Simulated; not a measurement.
# BrClGeH2O: one molecule under many settings, part 2 of 2

Gaussian basis; the settings change from run to run. The steps go on from the part before.

## 7. wB97X-V/def2-SVP

This run has multiplicity 3, density fitting with cc-pVTZ-jkfit, a grid of angular degree 47, the search for lower states set to off.

in.yaml

```yaml
crystal:
  periodic: [false, false, false]
  atoms:
    - {symbol: O, position_ang: [-1.316540, 0.590863, -0.097993]}
    - {symbol: Ge, position_ang: [0.334137, 0.023965, -0.264695]}
    - {symbol: Cl, position_ang: [1.507544, 0.751020, 1.369551]}
    - {symbol: Br, position_ang: [0.387344, -2.265742, -0.172412]}
    - {symbol: H, position_ang: [-1.743820, 0.293356, 0.710214]}
    - {symbol: H, position_ang: [0.873434, 0.542539, -1.590865]}
basis:
  gaussian: {orbitals: def2-SVP, fitting: {mean_field: cc-pVTZ-jkfit}, final_grid: {core_spheres: 20, valence_spheres: 16, degree: 47}}
magnetization: {spin_polarized: true, initial_magnetization: 2}
hamiltonian: {xc: {name: wB97X-V}}
scf: {lower_state_search: off}
output: {forces: true}
```

Launch:

```
$ dft run in.yaml --threads 4 --pin off --events-out ev --progress --plain --max-ram 10444MiB
```

Output:

```text
Functional definition: wB97X-V
  name "wB97X-V"
  cite "Mardirossian & Head-Gordon, Phys. Chem. Chem. Phys. 16, 9904 (2014) doi:10.1039/C3CP54374A"
  cite "Becke, J. Chem. Phys. 107, 8554 (1997) doi:10.1063/1.475007"
  cite "Vydrov & Van Voorhis, J. Chem. Phys. 133, 244103 (2010) doi:10.1063/1.3521275"
  parameter omega = 0.3/bohr
  parameter cx = 0.167
  parameter cx1 = 0.603
  parameter cx2 = 1.194
  parameter css0 = 0.556
  parameter css1 = -0.257
  parameter cos0 = 1.219
  parameter cos1 = -1.850
  parameter b = 6.0
  parameter c = 0.01
  exchange = spin_sum(e_x_unif_sr(omega)*poly(b97_u_x, 1 - cx, cx1, cx2)) + cx*exact_x_sr(omega) + exact_x_lr(omega)
  correlation = spin_sum(e_c_pw_same_spin*poly(b97_u_same, css0, css1))
      + integral(e_c_pw_opposite_spin*poly(b97_u_opposite, cos0, cos1)) + vv10(b, c)
these checks for a lower state are left out or cut short: stability, starts, cluster_reference, orbital_swaps, neighbouring_geometries, increment
674 factors; integrals over basis functions are off by at most 1.0e-1 eV
674 factors; integrals over basis functions are off by at most 3.3e-7 eV
mean field evaluation 1: about -141122.6899 eV, gradient 3.5e1 eV
mean field evaluation 2: about -141106.7429 eV, gradient 6.9e1 eV
mean field evaluation 4: about -141127.8335 eV, gradient 4.6e0 eV
mean field evaluation 8: about -141128.0821 eV, gradient 2.4e-1 eV
mean field evaluation 16: about -141128.0957 eV, gradient 5.5e-2 eV
mean field -141128.10366244 eV, -5186.3621495302 hartree, gradient 3.1e-6 eV, S^2 2.006228; 0 other end points of the search recorded, 0 dependent functions left out
the calculation of the forces begins
reference -141128.10366132 eV, -5186.3621494891 hartree; 48, 46 occupied and 58, 60 virtual orbitals, 674 factors
Total energy: -141128.10366132 eV, -5186.3621494891 hartree
Atom 0 at    -1.316540     0.590863    -0.097993 Å, force    -1.232670     0.797125    -0.421338 eV/Å
Atom 1 at     0.334137     0.023965    -0.264695 Å, force    -0.224595     4.316095    -0.775964 eV/Å
Atom 2 at     1.507544     0.751020     1.369551 Å, force     1.299567     1.017450     1.671546 eV/Å
Atom 3 at     0.387344    -2.265742    -0.172412 Å, force     0.137811    -6.952651     0.220840 eV/Å
Atom 4 at    -1.743820     0.293356     0.710214 Å, force    -0.024973     0.001682     0.170632 eV/Å
Atom 5 at     0.873434     0.542539    -1.590865 Å, force     0.044860     0.820299    -0.865716 eV/Å
Dipole moment:    -0.156753    -0.706171    -0.036498 e Å
Checks for a lower state left out: stability, starts, cluster_reference, orbital_swaps, neighbouring_geometries, increment
```

It took 7.5 s on 4 threads of Arm Neoverse V1, shared host; peak memory 0.49 GiB.

Largest force 6.958 eV/Å, dipole 3.48 D, ⟨S²⟩ 2.006.

## 8. r2SCAN0/cc-pVDZ

Options: charge +1, multiplicity 2, D3(BJ) with three-body dispersion, the search for lower states set to off.

in.yaml: that of step 7 with these lines changed.

```diff
@@ -10,5 +10,6 @@
 basis:
-  gaussian: {orbitals: def2-SVP, fitting: {mean_field: cc-pVTZ-jkfit}, final_grid: {core_spheres: 20, valence_spheres: 16, degree: 47}}
-magnetization: {spin_polarized: true, initial_magnetization: 2}
-hamiltonian: {xc: {name: wB97X-V}}
+  gaussian: {orbitals: cc-pVDZ}
+total_charge: 1
+magnetization: {spin_polarized: true, initial_magnetization: 1}
+hamiltonian: {xc: {name: r2SCAN0}, dispersion: d3bjatm}
 scf: {lower_state_search: off}
```

Launched as before.

Output:

```text
Functional definition: r2SCAN0
  name "r2SCAN0"
  cite "Bursch, Neugebauer, Ehlert & Grimme, J. Chem. Phys. 156, 134105 (2022) doi:10.1063/5.0086040"
  cite "Furness, Kaplan, Ning, Perdew & Sun, J. Phys. Chem. Lett. 11, 8208 (2020) doi:10.1021/acs.jpclett.0c02405"
  cite "Furness, Kaplan, Ning, Perdew & Sun, J. Phys. Chem. Lett. 11, 9248 (2020) doi:10.1021/acs.jpclett.0c03077"
  parent r2scan
  parameter a = 0.25
  parameter k0 = 0.174
  parameter k1 = 0.065
  parameter a1 = 4.9479
  exchange = (1 - a)*r2scan_x(k0 = k0, k1 = k1, a1 = a1) + a*exact_x
  correlation = r2scan_c
these checks for a lower state are left out or cut short: stability, starts, cluster_reference, orbital_swaps, neighbouring_geometries, increment
1051 factors; integrals over basis functions are off by at most 1.0e-3 eV
mean field evaluation 1: about -141144.8919 eV, gradient 4.8e1 eV
mean field evaluation 2: about -141077.0404 eV, gradient 1.2e2 eV
mean field evaluation 4: about -141153.0007 eV, gradient 1.1e1 eV
mean field evaluation 8: about -141153.9110 eV, gradient 8.5e-1 eV
mean field evaluation 16: about -141153.9603 eV, gradient 2.3e-1 eV
mean field -141153.98612613 eV, -5187.3133125271 hartree, gradient 1.2e-6 eV, S^2 0.756646; 0 other end points of the search recorded, 0 dependent functions left out
the calculation of the forces begins
reference -141153.98613327 eV, -5187.3133127893 hartree; 47, 46 occupied and 49, 50 virtual orbitals, 1051 factors
Total energy: -141154.04036569 eV, -5187.3153057941 hartree
Atom 0 at    -1.316540     0.590863    -0.097993 Å, force     0.272622    -0.476023    -0.094549 eV/Å
Atom 1 at     0.334137     0.023965    -0.264695 Å, force     0.118027     2.002928    -0.781534 eV/Å
Atom 2 at     1.507544     0.751020     1.369551 Å, force    -0.032413    -0.493865     0.069243 eV/Å
Atom 3 at     0.387344    -2.265742    -0.172412 Å, force     0.069162    -0.837782     0.304598 eV/Å
Atom 4 at    -1.743820     0.293356     0.710214 Å, force    -0.410043     0.077645     0.344737 eV/Å
Atom 5 at     0.873434     0.542539    -1.590865 Å, force    -0.017355    -0.272903     0.157505 eV/Å
Dipole moment:    -0.093189    -0.197676     0.014483 e Å
Checks for a lower state left out: stability, starts, cluster_reference, orbital_swaps, neighbouring_geometries, increment
```

Run time: 8.5 s. Hardware: 4 threads of Arm Neoverse V1, shared host; peak memory 0.41 GiB.

Largest force 2.153 eV/Å, ⟨S²⟩ 0.757.

## 9. SVWN5/pcseg-2

Options: charge +1, multiplicity 2, density fitting with def2-universal-jkfit.

in.yaml: that of step 8 with these lines changed.

```diff
@@ -10,7 +10,6 @@
 basis:
-  gaussian: {orbitals: cc-pVDZ}
+  gaussian: {orbitals: pcseg-2, fitting: {mean_field: def2-universal-jkfit}}
 total_charge: 1
 magnetization: {spin_polarized: true, initial_magnetization: 1}
-hamiltonian: {xc: {name: r2SCAN0}, dispersion: d3bjatm}
-scf: {lower_state_search: off}
+hamiltonian: {xc: {name: SVWN5}}
 output: {forces: true}
```

Launched as before.

Output:

```text
Functional definition: SVWN5
  name "SVWN5"
  cite "Dirac, Proc. Camb. Phil. Soc. 26, 376 (1930) doi:10.1017/S0305004100016108"
  cite "Slater, Phys. Rev. 81, 385 (1951) doi:10.1103/PhysRev.81.385"
  cite "Vosko, Wilk & Nusair, Can. J. Phys. 58, 1200 (1980) doi:10.1139/p80-159"
  exchange = slater_x
  correlation = vwn5_c
773 factors; integrals over basis functions are off by at most 1.2e0 eV
mean field evaluation 1: about -140910.3401 eV, gradient 6.8e1 eV
mean field evaluation 2: about -140724.0151 eV, gradient 1.6e2 eV
mean field evaluation 4: about -140915.0335 eV, gradient 4.3e1 eV
mean field evaluation 8: about -140926.2080 eV, gradient 1.3e1 eV
mean field evaluation 16: about -140927.2031 eV, gradient 1.0e-1 eV
mean field evaluation 32: about -140927.2032 eV, gradient 2.7e-5 eV
mean field evaluation 64: about -140926.9905 eV, gradient 2.3e0 eV
mean field -140927.20322634 eV, -5178.9791946786 hartree, gradient 2.8e-6 eV, S^2 0.751371; 8 other end points of the search recorded, 0 dependent functions left out
the calculation of the forces begins
reference -140927.20326364 eV, -5178.9791960495 hartree; 47, 46 occupied and 131, 132 virtual orbitals, 773 factors
Total energy: -140927.20326364 eV, -5178.9791960495 hartree
Atom 0 at    -1.316540     0.590863    -0.097993 Å, force     0.480503    -0.033251    -0.514946 eV/Å
Atom 1 at     0.334137     0.023965    -0.264695 Å, force     0.344645     0.787367    -0.655616 eV/Å
Atom 2 at     1.507544     0.751020     1.369551 Å, force    -0.124537    -0.263905     0.091057 eV/Å
Atom 3 at     0.387344    -2.265742    -0.172412 Å, force    -0.021532    -0.262273     0.238260 eV/Å
Atom 4 at    -1.743820     0.293356     0.710214 Å, force    -0.691303    -0.169232     0.855398 eV/Å
Atom 5 at     0.873434     0.542539    -1.590865 Å, force     0.012224    -0.058705    -0.014152 eV/Å
Dipole moment:    -0.105013     0.053407     0.087205 e Å
```

Run time: 6.5 s. Hardware: 4 threads of Arm Neoverse V1, shared host; peak memory 0.34 GiB.

Largest force 1.113 eV/Å, ⟨S²⟩ 0.751.

## 10. PBE/x2c-TZVPPall

in.yaml: that of step 9 with these lines changed.

```diff
@@ -10,6 +10,3 @@
 basis:
-  gaussian: {orbitals: pcseg-2, fitting: {mean_field: def2-universal-jkfit}}
-total_charge: 1
-magnetization: {spin_polarized: true, initial_magnetization: 1}
-hamiltonian: {xc: {name: SVWN5}}
-output: {forces: true}
+  gaussian: {orbitals: x2c-TZVPPall}
+hamiltonian: {xc: {name: PBE}}
```

Same command.

Output:

```text
Functional definition: PBE
  name "PBE"
  cite "Perdew, Burke & Ernzerhof, Phys. Rev. Lett. 77, 3865 (1996) doi:10.1103/PhysRevLett.77.3865"
  parent pbe
  parameter kappa = 0.804
  parameter beta = 0.06672455060314922
  exchange = pbe_x(kappa = kappa, mu = beta*pi^2/3)
  correlation = pbe_c(beta = beta)
1324 factors; their error is unknown
mean field evaluation 1: about -142646.9321 eV, gradient 6.9e1 eV
mean field evaluation 2: about -142570.1424 eV, gradient 1.9e2 eV
mean field evaluation 4: about -142653.4807 eV, gradient 1.8e1 eV
mean field evaluation 8: about -142653.9678 eV, gradient 1.8e-1 eV
mean field evaluation 16: about -142653.9575 eV, gradient 1.2e-4 eV
mean field -142653.95749556 eV, -5242.4362436365 hartree, gradient 2.6e-5 eV, S^2 0.000000; 0 other end points of the search recorded, 0 dependent functions left out
reference -142653.95752989 eV, -5242.4362448980 hartree; 47, 47 occupied and 150, 150 virtual orbitals, 1324 factors
Total energy: -142653.95752989 eV, -5242.4362448980 hartree
Relativity: scalar
```

Run time: 2.1 s. Hardware: 4 threads of Arm Neoverse V1, shared host; peak memory 0.28 GiB.

## 11. All runs side by side

```csv
level,charge,multiplicity,geometry,functions,energy (eV),time
BHLYP/aug-cc-pVDZ,0,1,relaxed,140,-142339.098,4.4 s
MP2/cc-pVTZ,0,1,"relaxed, point charge",178,-141075.236,12 s
r2SCAN50/ANO-RCC-VTZP,0,1,relaxed,178,-142672.687,18 s
revPBE/aug-pcseg-2,1,2,relaxed,260,-141150.180,40 s
PBEsol/def2-SVPD,0,1,shaken,145,-141011.363,5.5 s
wB97X-V/def2-SVP,0,3,relaxed,106,-141128.104,7.5 s
r2SCAN0/cc-pVDZ,1,2,relaxed,96,-141154.040,8.5 s
SVWN5/pcseg-2,1,2,relaxed,178,-140927.203,6.5 s
PBE/x2c-TZVPPall,0,1,relaxed,197,-142653.958,2.1 s
```

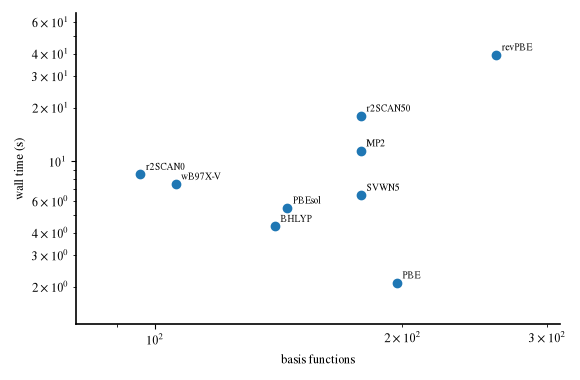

Wall time against the number of basis functions (shared host).

## 12. Outcome

This closing draws on all 2 parts.

```
                                         quantity                     value
                                             runs                         9
                                         quickest   PBE/x2c-TZVPPall, 2.1 s
                                          slowest  revPBE/aug-pcseg-2, 40 s
spread of total energies, same state and geometry                  333.6 eV
                  dipole, same state and geometry            0.47 to 0.52 D
```

What this shows: revPBE/aug-pcseg-2 took 19 times as long as PBE/x2c-TZVPPall. The jobs differ in tasks and options as well as level. Total energies at one charge and spin differ by 334 eV between levels, so only differences within one level mean anything. At the PBE0-D4/def2-TZVP geometry and in the same state, the sound runs without point charges leave forces up to 0.86 eV/Å (r2SCAN50/ANO-RCC-VTZP).
